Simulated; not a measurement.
# BP (F-43m):Fe_B, thermodynamic levels from a 54-atom cell

Wanted: the transition levels of a substitutional impurity in BP (F-43m), from a cell of 54 host atoms with 1 B taken out and 1 Fe put in.

Calculated with an electronic-structure code; place-levels on r2SCAN runs: charge-transition levels and formation energies with image-charge correction and potential alignment at the atomic sites; PAW set soft_1.

### 1. The structure

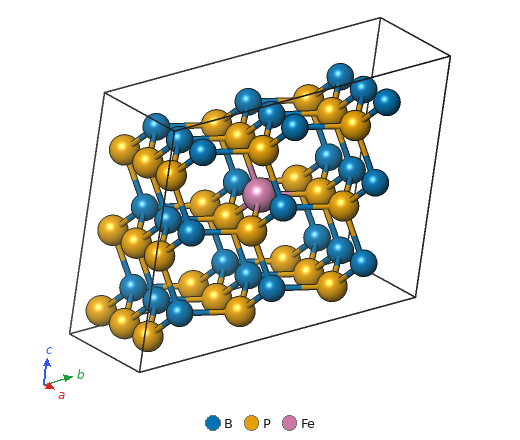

The starting structure, seen slightly off an axis (boron blue, phosphorus orange, iron pink).

The cell holds 54 atoms: 26 B, 27 P and 1 Fe. Cell: a = 9.623 Å, b = 9.623 Å, c = 9.623 Å, α = 60.0°, β = 60.0°, γ = 60.0°. It derives from BP (space group F-43m). Nearest the centre at fractional (0.667, 0.333, 0.667): Fe47 at 0.00 Å, P22 at 1.96 Å, P40 at 1.96 Å, P24 at 1.96 Å, P28 at 1.96 Å, B41 at 3.21 Å, B35 at 3.21 Å, B29 at 3.21 Å.

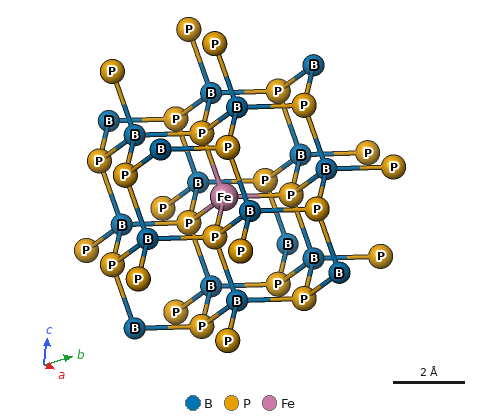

The atoms within 5 Å of the centre.

Screening for the image-charge correction: ε∞ = 9.31, ε0 = 9.42, computed on the host (DFPT, PBEsol, on the r2SCAN cell), and a cell off the functional's own equilibrium shifts the ionic part.

The cell's shortest repeat is 9.6 Å.

### 2. What was run first

A transition level is the Fermi level at which two charge states cost the same, so each charge needs its own total energy, at its own relaxed structure.

Each atom starts 0.05 Å or so off its site in a random direction: a symmetric start keeps its symmetry, and would miss off-centre moves and Jahn–Teller distortions. Forces are taken on a 2×2×2 shifted mesh. The cell holds 1 electron more than the neutral one, with a uniform background that keeps it neutral on the whole.

The sampling was tested on the host first: at the k-points planned (1x1x1 shifted 0.25 0.25 0.25) its energy lies 0.152 eV an atom from the dense-mesh value, so the final energies take a denser sampling.

One state's input; the others differ in charge, spin, start and seed, and in occupations where the table says so.

Contents of qm1.relax/input.yaml:

```yaml
crystal:
  lattice:
    - [0.0, 6.80455623, 6.80455623]
    - [6.80455623, 0.0, 6.80455623]
    - [6.80455623, 6.80455623, 0.0]
  atoms:
    - { symbol: B, position: [0.0, 0.0, 0.0] }
    - { symbol: P, position: [0.25, 0.25, 0.25] }
[... 2 atom lines left out ...]
    - { symbol: B, position: [0.0, 0.0, 0.66666667] }
    - { symbol: P, position: [0.25, 0.25, 0.91666667] }
[... 2 atom lines left out ...]
    - { symbol: B, position: [0.0, 0.33333333, 0.33333333] }
    - { symbol: P, position: [0.25, 0.58333333, 0.58333333] }
    - { symbol: B, position: [0.0, 0.33333333, 0.66666667] }
[... 10 atom lines left out ...]
    - { symbol: P, position: [0.58333333, 0.25, 0.58333333] }
[... 1 atom line left out ...]
    - { symbol: P, position: [0.58333333, 0.25, 0.91666667] }
    - { symbol: B, position: [0.33333333, 0.33333333, 0.0] }
    - { symbol: P, position: [0.58333333, 0.58333333, 0.25] }
[... 1 atom line left out ...]
    - { symbol: P, position: [0.58333333, 0.58333333, 0.58333333] }
    - { symbol: B, position: [0.33333333, 0.33333333, 0.66666667] }
[... 5 atom lines left out ...]
    - { symbol: B, position: [0.33333333, 0.66666667, 0.66666667] }
[... 1 atom line left out ...]
    - { symbol: B, position: [0.66666667, 0.0, 0.0] }
[... 2 atom lines left out ...]
    - { symbol: P, position: [0.91666667, 0.25, 0.58333333] }
    - { symbol: B, position: [0.66666667, 0.0, 0.66666667] }
[... 1 atom line left out ...]
    - { symbol: B, position: [0.66666667, 0.33333333, 0.0] }
[... 1 atom line left out ...]
    - { symbol: B, position: [0.66666667, 0.33333333, 0.33333333] }
[... 1 atom line left out ...]
    - { symbol: Fe, position: [0.66666667, 0.33333333, 0.66666667] }
[... 3 atom lines left out ...]
    - { symbol: B, position: [0.66666667, 0.66666667, 0.33333333] }
[... 1 atom line left out ...]
    - { symbol: B, position: [0.66666667, 0.66666667, 0.66666667] }
    - { symbol: P, position: [0.91666667, 0.91666667, 0.91666667] }
  host:
    repeats: [3, 3, 3]
    atoms:
      - { symbol: B, position: [0.0, 0.0, 0.0] }
      - { symbol: P, position: [0.75, 0.75, 0.75] }
total_charge: -1
basis:
  ecutwfc: 500
  xc_grid: 2
hamiltonian:
  xc: r2scan
  pseudopotentials: { kind: paw, paw: { folder: soft_1 } }
kpoints:
  mp_grid: { grid: [2, 2, 2], shift: [0.5, 0.5, 0.5] }
scf:
  occupations: { method: fixed }
  max_iter: 100
output:
  forces: true
  charged_corrections:
    epsilon: 9.31
    static_epsilon: 9.42
    defect_position: [0.666667, 0.333333, 0.666667]
relax:
  f_tol: 0.02
  max_steps: 80
  random_displacement: { amplitude: 0.05, seed: 8527 }
checkpoint:
  write: "../qm1.relax.run"
  compress: false
  write_wavefunctions: true
  write_every: 100000
```

On the command line:

```bash
$ dft run input.yaml --threads 4 --pin off --max-ram 7536MiB --backend cpu --events-out ev --progress --plain --runs-dir out
```

The run of this state that the levels use, under r2SCAN:

Contents of qm1.point/input.yaml:

```yaml
crystal:
  checkpoint: "../qm1.relax.run"
  host: checkpoint
total_charge: -1
basis:
  ecutwfc: 500
  xc_grid: 2
hamiltonian:
  xc: r2scan
  pseudopotentials: { kind: paw, paw: { folder: soft_1 } }
kpoints:
  mp_grid: { grid: [2, 2, 2], shift: [0.5, 0.5, 0.5] }
scf:
  occupations: { method: fixed }
  max_iter: 100
output:
  forces: true
  eigenvalues: true
  charged_corrections:
    epsilon: 9.31
    static_epsilon: 9.42
    defect_position: [0.666667, 0.333333, 0.666667]
  eigenstates: { localisation: true }
  populations: true
  band_densities: [{ bands: [v1, v1] }, { bands: [c1, c1] }]
  write_density: true
  write_potential: true
  volumetric_format: npy
checkpoint:
  read: "../qm1.relax.run"
  write: "../qm1.point.run"
  compress: false
  write_wavefunctions: false
  write_every: 100000
```

Relaxations under r2SCAN at a 2×2×2 shifted mesh; times on 4 threads of Arm Neoverse N1, shared host:

```csv
charge,moment (μB),occupations,outcome,steps,largest displacement against the far atoms (Å),time
−1,0,fixed,converged,7,0.12,6.3 min
−1,4,fixed,converged,5,0.17,13 min
−1,2,fixed,converged,11,0.17,19 min
0,1,fixed,converged,5,0.13,11 min
0,5,fixed,converged,5,0.21,9.9 min
0,3,fixed,converged,7,0.22,18 min
+1,0,fixed,converged,6,0.15,5.6 min
+1,4,fixed,converged,6,0.23,13 min
+1,2,fixed,converged,7,0.18,19 min
```

Single points under r2SCAN at a 2×2×2 shifted mesh; times on 4 threads of Arm Neoverse N1, shared host:

```
charge  moment (μB)  occupations    outcome     time
    −1            0        fixed  converged     63 s
    −1            4        fixed  converged  1.8 min
    −1            2        fixed  converged     98 s
     0            1        fixed  converged  1.9 min
     0            5        fixed  converged     95 s
     0            3        fixed  converged  1.7 min
    +1            0        fixed  converged     43 s
    +1            4        fixed  converged     97 s
    +1            2        fixed  converged  1.8 min
```

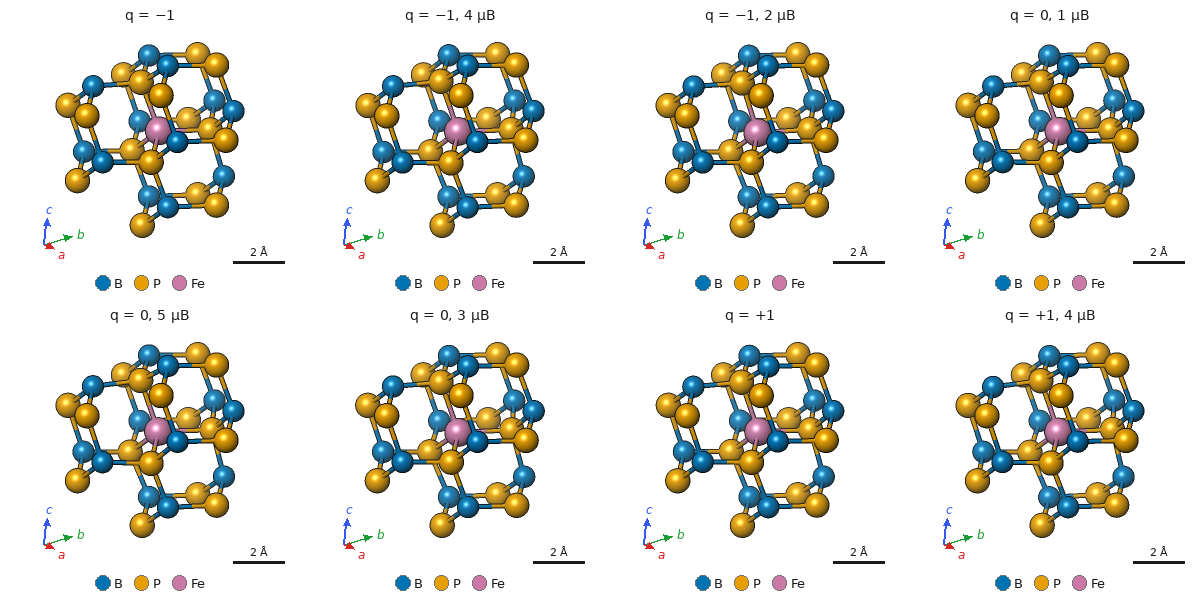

The structures near the centre after relaxation with r2SCAN, by charge.

Distances (Å) from Fe47 to the nearest atoms after relaxation with r2SCAN:

```csv
charge,moment (μB),1.,2.,3.,4.,5.,6.
−1,0,P 2.06,P 2.06,P 2.06,P 2.08,B 3.18,B 3.18
−1,4,P 2.13,P 2.13,P 2.13,P 2.13,B 3.22,B 3.23
−1,2,P 2.08,P 2.09,P 2.09,P 2.09,B 3.19,B 3.20
0,1,P 2.09,P 2.09,P 2.09,P 2.09,B 3.21,B 3.21
0,5,P 2.17,P 2.17,P 2.17,P 2.17,B 3.23,B 3.23
0,3,P 2.12,P 2.13,P 2.14,P 2.14,B 3.17,B 3.20
+1,0,P 2.09,P 2.10,P 2.10,P 2.10,B 3.22,B 3.22
+1,4,P 2.16,P 2.17,P 2.18,P 2.19,B 3.22,B 3.22
+1,2,P 2.14,P 2.14,P 2.14,P 2.14,B 3.21,B 3.22
```

[end of part 1 of 2]

[Logs are printed without paths, hosts, clocks, repeated set-up lines and the standing remarks that a program may print on its own settings, such as how far it seeks lower states.]

[Hosts, paths, dates, database ids (printed as entryN), source tags and the programs' standing remarks are cut or masked in the printed files.]

[Where a table of states has a column of steps, it counts the stored structures, which are thinned; the runs took as many ionic steps or more.]

[A defect's name tells the site on which it was built; relaxed atoms can leave that site.]

[For some hosts the program warned that the k-mesh of the response run may be too coarse for force constants and the static dielectric constant; such warnings are not shown here.]
